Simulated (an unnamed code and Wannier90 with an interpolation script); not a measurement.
# What G₀W₀ does to the density of states of AlP

AlP in the cubic space group F4̄3m; a = 5.451 Å. LDA levels and G₀W₀ quasiparticle levels, both computed with the unnamed code and interpolated to a dense mesh through Wannier functions; each level is drawn as a Gaussian (σ = 0.23 eV), and only the bands next to the gap are shown, the empty ones as far up as the interpolation can be trusted.

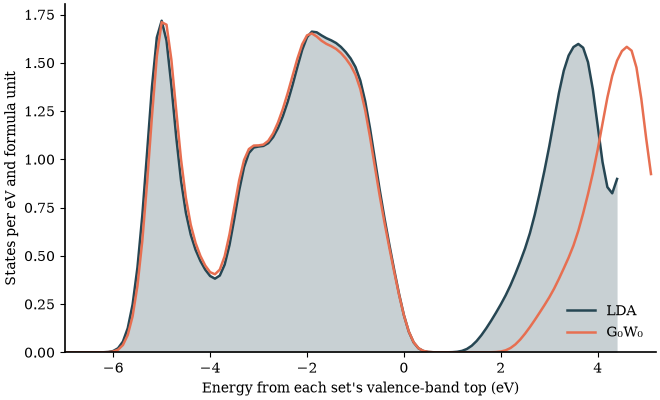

The quasiparticle correction widens the gap from 1.44 to 2.29 eV. The filled bands in the plot are 5.60 eV wide in LDA and 5.56 eV in G₀W₀. With larger bases and denser meshes the G₀W₀ gap would still shift a little. It also depends on the LDA levels that it starts from.

Wall times in the study that this comes from, which may hold more runs than are used here (LDA, AlP, 2 atoms), on shared hosts:

| program | run | k-mesh | cutoff | empty bands | screening cutoff | frequencies | hardware | wall time |
| --- | --- | --- | --- | --- | --- | --- | --- | --- |
| unnamed code | G0W0 | 8×8×8 | 420 eV | 186 | 160 eV | contour deformation | 12 threads of Arm Neoverse V2 | 7.5 min |

Each time is that of one step. Some steps read the files of earlier runs, which need not all be listed here.
